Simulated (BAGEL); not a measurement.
# C3H6Cl2 (2,2-dichloropropane) at HF/6-31G(d) (density fitting with cc-pvqz-jkfit, spherical functions)

Aim: the vertical ionisation energy of C3H6Cl2 (2,2-dichloropropane) at HF/6-31G* (density fitting with cc-pvqz-jkfit, spherical functions), from 2 runs. 

The calculation is run with BAGEL 1.2.2.

**The experiment to reproduce.**

NIST CCCBDB quotes, for the gas: dipole moment 2.27 D.

The results are compared with them further down.

**1. Starting point**

C3H6Cl2: 11 atoms, total charge 0, spin state singlet. SMILES: `CC(C)(Cl)Cl`. Geometry: relaxed at PBE0-D4/def2-TZVP.

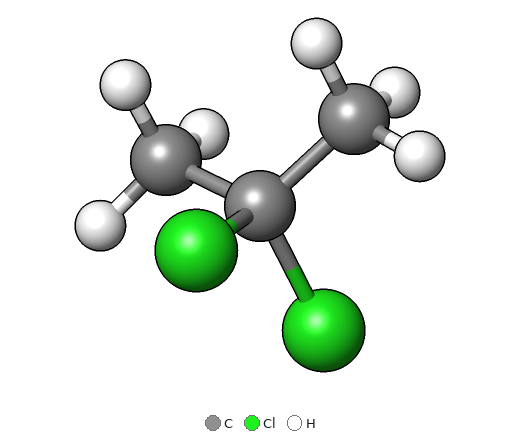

Viewed from a chosen angle; carbon grey, chlorine green, hydrogen white.

**2. A single-point energy at HF/6-31G(d) (density fitting with cc-pvqz-jkfit, spherical functions)**

input.json

```json
{ "bagel" : [

{
  "title" : "molecule",
  "basis" : "6-31gs.json",
  "df_basis" : "cc-pvqz-jkfit",
  "angstrom" : "true",
  "geometry" : [
    { "atom" : "C", "xyz" : [      -1.204520,      -0.035950,       0.484710 ] },
    { "atom" : "C", "xyz" : [      -0.059920,       0.246140,      -0.458770 ] },
    { "atom" : "C", "xyz" : [       1.273910,      -0.249140,       0.046600 ] },
    { "atom" : "Cl", "xyz" : [      -0.405940,      -0.536490,      -2.035410 ] },
    { "atom" : "Cl", "xyz" : [       0.045520,       2.017200,      -0.724120 ] },
    { "atom" : "H", "xyz" : [      -1.013840,       0.450450,       1.443220 ] },
    { "atom" : "H", "xyz" : [      -1.290230,      -1.113030,       0.640430 ] },
    { "atom" : "H", "xyz" : [      -2.141880,       0.339210,       0.076780 ] },
    { "atom" : "H", "xyz" : [       1.504280,       0.233890,       0.998070 ] },
    { "atom" : "H", "xyz" : [       2.064790,      -0.022680,      -0.666860 ] },
    { "atom" : "H", "xyz" : [       1.227840,      -1.329620,       0.195360 ] }
  ]
},

{
  "title" : "hf",
  "charge" : 0
},

{
  "title" : "print",
  "file" : "orbitals.molden",
  "orbitals" : "true"
}

]}
```

The basis set 6-31G* is read from a file made from the Basis Set Exchange's data (not shown).

On the command line:

```console
$ BAGEL_NUM_THREADS=1 BAGEL input.json > input.out
```

Output:

```text
* using 1 threads per process

  ===============================================================
  ===============================================================

  *** Geometry ***

  { "atom" : "C", "xyz" : [     -2.276213,     -0.067936,      0.915969 ] },
  { "atom" : "C", "xyz" : [     -0.113232,      0.465137,     -0.866950 ] },
  { "atom" : "C", "xyz" : [      2.407341,     -0.470806,      0.088061 ] },
  { "atom" : "Cl", "xyz" : [     -0.767115,     -1.013819,     -3.846367 ] },
  { "atom" : "Cl", "xyz" : [      0.086020,      3.811956,     -1.368388 ] },
  { "atom" : "H", "xyz" : [     -1.915880,      0.851227,      2.727291 ] },
  { "atom" : "H", "xyz" : [     -2.438181,     -2.103322,      1.210237 ] },
  { "atom" : "H", "xyz" : [     -4.047567,      0.641014,      0.145093 ] },
  { "atom" : "H", "xyz" : [      2.842677,      0.441988,      1.886079 ] },
  { "atom" : "H", "xyz" : [      3.901888,     -0.042859,     -1.260183 ] },
  { "atom" : "H", "xyz" : [      2.320281,     -2.512618,      0.369177 ] },

  Number of auxiliary basis functions:      920

  Since a DF basis is specified, we compute 2- and 3-index integrals:
    o Being stored without compression. Storage requirement is 0.060 GB

  Number of basis functions:       90
  Number of electrons      :       58

    * METHOD: MOLECULE                             1.57

  *** RHF ***

  === Nuclear Repulsion ===
   296.6812934908

      * DIIS with orbital gradients will be used.

  === RHF iteration (6-31gs.json) ===
      0      -1035.94031146          0.01199590           0.28
      1      -1036.04188118          0.00520689           0.26
      2      -1036.05707056          0.00166784           0.25
      3      -1036.05917654          0.00044370           0.25
      4      -1036.05932694          0.00007768           0.26
      5      -1036.05933749          0.00002444           0.25
      6      -1036.05933850          0.00000796           0.25
      7      -1036.05933861          0.00000248           0.26
      8      -1036.05933862          0.00000071           0.27
      9      -1036.05933862          0.00000031           0.26
     10      -1036.05933862          0.00000009           0.27
     11      -1036.05933862          0.00000003           0.29
     12      -1036.05933862          0.00000001           0.33
    * SCF iteration converged.

    * Permanent dipole moment:
           (   -0.116919,     0.480426,    -0.895215) a.u.

    * METHOD: HF                                   3.97

    * METHOD: PRINT                                0.03

  ===============================================================
```

It took 6 s on 1 thread of Intel Xeon Platinum 8259CL at 2.50GHz (Skylake/Cascade Lake), shared host; peak memory 0.23 GiB.

**3. The doublet cation at the same level**

calc.json

```json
{ "bagel" : [

{
  "title" : "molecule",
  "basis" : "6-31gs.json",
  "df_basis" : "cc-pvqz-jkfit",
  "angstrom" : "true",
  "geometry" : [
    { "atom" : "C", "xyz" : [      -1.204520,      -0.035950,       0.484710 ] },
    { "atom" : "C", "xyz" : [      -0.059920,       0.246140,      -0.458770 ] },
    { "atom" : "C", "xyz" : [       1.273910,      -0.249140,       0.046600 ] },
    { "atom" : "Cl", "xyz" : [      -0.405940,      -0.536490,      -2.035410 ] },
    { "atom" : "Cl", "xyz" : [       0.045520,       2.017200,      -0.724120 ] },
    { "atom" : "H", "xyz" : [      -1.013840,       0.450450,       1.443220 ] },
    { "atom" : "H", "xyz" : [      -1.290230,      -1.113030,       0.640430 ] },
    { "atom" : "H", "xyz" : [      -2.141880,       0.339210,       0.076780 ] },
    { "atom" : "H", "xyz" : [       1.504280,       0.233890,       0.998070 ] },
    { "atom" : "H", "xyz" : [       2.064790,      -0.022680,      -0.666860 ] },
    { "atom" : "H", "xyz" : [       1.227840,      -1.329620,       0.195360 ] }
  ]
},

{
  "title" : "uhf",
  "charge" : 1,
  "nopen" : 1
},

{
  "title" : "print",
  "file" : "orbitals.molden",
  "orbitals" : "true"
}

]}
```

The basis set 6-31G* is read from a file made from the Basis Set Exchange's data (not shown).

On the command line:

```console
$ BAGEL_NUM_THREADS=1 BAGEL calc.json > calc.out
```

Output:

```text
* using 1 threads per process

  ===============================================================
  ===============================================================

  *** Geometry ***

  { "atom" : "C", "xyz" : [     -2.276213,     -0.067936,      0.915969 ] },
  { "atom" : "C", "xyz" : [     -0.113232,      0.465137,     -0.866950 ] },
  { "atom" : "C", "xyz" : [      2.407341,     -0.470806,      0.088061 ] },
  { "atom" : "Cl", "xyz" : [     -0.767115,     -1.013819,     -3.846367 ] },
  { "atom" : "Cl", "xyz" : [      0.086020,      3.811956,     -1.368388 ] },
  { "atom" : "H", "xyz" : [     -1.915880,      0.851227,      2.727291 ] },
  { "atom" : "H", "xyz" : [     -2.438181,     -2.103322,      1.210237 ] },
  { "atom" : "H", "xyz" : [     -4.047567,      0.641014,      0.145093 ] },
  { "atom" : "H", "xyz" : [      2.842677,      0.441988,      1.886079 ] },
  { "atom" : "H", "xyz" : [      3.901888,     -0.042859,     -1.260183 ] },
  { "atom" : "H", "xyz" : [      2.320281,     -2.512618,      0.369177 ] },

  Number of auxiliary basis functions:      920

  Since a DF basis is specified, we compute 2- and 3-index integrals:
    o Being stored without compression. Storage requirement is 0.060 GB

  Number of basis functions:       90
  Number of electrons      :       58

    * METHOD: MOLECULE                             2.56

  *** Open-shell HF ***

  === Nuclear Repulsion ===
   296.6812934908

      * DIIS with orbital gradients will be used.

  === UHF iteration (6-31gs.json) ===
      0      -1035.50925321          0.02625236           1.01
      1      -1035.60578128          0.01699653           0.99
      2      -1035.62666264          0.01180951           0.98
      3      -1035.64721264          0.00144700           0.87
      4      -1035.64828321          0.00061172           0.52
      5      -1035.64872396          0.00043750           0.52
      6      -1035.64924509          0.00016755           0.53
      7      -1035.64932315          0.00005147           0.51
      8      -1035.64932912          0.00001556           0.51
      9      -1035.64932977          0.00000772           0.51
     10      -1035.64933000          0.00000657           0.51
     11      -1035.64933005          0.00000715           0.51
     12      -1035.64933001          0.00000618           0.51
     13      -1035.64932993          0.00000218           0.51
     14      -1035.64932994          0.00000133           0.51
     15      -1035.64932994          0.00000071           0.52
     16      -1035.64932994          0.00000039           0.51
     17      -1035.64932995          0.00000020           0.52
     18      -1035.64932995          0.00000013           0.51
     19      -1035.64932995          0.00000010           0.51
     20      -1035.64932995          0.00000010           0.52
     21      -1035.64932995          0.00000010           0.51
     22      -1035.64932995          0.00000011           0.51
     23      -1035.64932995          0.00000009           0.57
     24      -1035.64932995          0.00000011           0.51
     25      -1035.64932995          0.00000010           0.51
     26      -1035.64932995          0.00000009           0.53
     27      -1035.64932995          0.00000009           0.57
     28      -1035.64932994          0.00000009           0.58
     29      -1035.64932995          0.00000009           0.51
     30      -1035.64932995          0.00000009           0.52
     31      -1035.64932995          0.00000009           0.52
     32      -1035.64932995          0.00000010           0.52
     33      -1035.64932995          0.00000007           0.54
     34      -1035.64932995          0.00000006           0.51
     35      -1035.64932995          0.00000006           0.51
     36      -1035.64932995          0.00000006           0.56
     37      -1035.64932995          0.00000006           0.52
     38      -1035.64932995          0.00000006           0.53
     39      -1035.64932995          0.00000005           0.55
     40      -1035.64932995          0.00000003           0.52
     41      -1035.64932994          0.00000002           0.58
     42      -1035.64932994          0.00000002           0.54
     43      -1035.64932994          0.00000001           0.59
     44      -1035.64932995          0.00000001           0.60
     45      -1035.64932995          0.00000001           0.52
     46      -1035.64932995          0.00000001           0.52
     47      -1035.64932994          0.00000001           0.51
     48      -1035.64932995          0.00000001           0.51
     49      -1035.64932995          0.00000001           0.51
     50      -1035.64932994          0.00000001           0.52
     51      -1035.64932994          0.00000001           0.58
     52      -1035.64932995          0.00000001           0.58
     53      -1035.64932995          0.00000001           0.53
    * SCF iteration converged.

    * S^2 (UHF) is 0.7616

    * Permanent dipole moment:
           (   -0.078428,     0.322439,    -0.600667) a.u.

    * METHOD: UHF                                 31.22

    * METHOD: PRINT                                0.03

  ===============================================================
```

Wall time 34 s (1 thread of Intel Xeon Platinum 8259CL at 2.50GHz (Skylake/Cascade Lake), shared host); peak memory 0.23 GiB.

**4. What came out**

At HF/6-31G* (density fitting with cc-pvqz-jkfit, spherical functions):

```
                                          quantity           value
                     singlet C3H6Cl2: total energy  -1036.05934 Eh
                    singlet C3H6Cl2: dipole moment          2.60 D
                      singlet C3H6Cl2: HOMO energy       -11.76 eV
                      singlet C3H6Cl2: LUMO energy         4.42 eV
                    singlet C3H6Cl2: HOMO–LUMO gap        16.18 eV
                      doublet cation: total energy  -1035.64933 Eh
                              doublet cation: ⟨S²⟩           0.762
vertical ionisation energy (to the doublet cation)       11.157 eV
```

What this shows: Removing an electron at fixed nuclei costs 11.16 eV (1076 kJ/mol). −ε(HOMO) before ionisation, 11.76 eV, is 0.60 eV above this ionisation energy. At HF/6-31G*: The measured dipole moment is 2.27 D (NIST CCCBDB); the computed value is 0.33 D (15 %) too high.
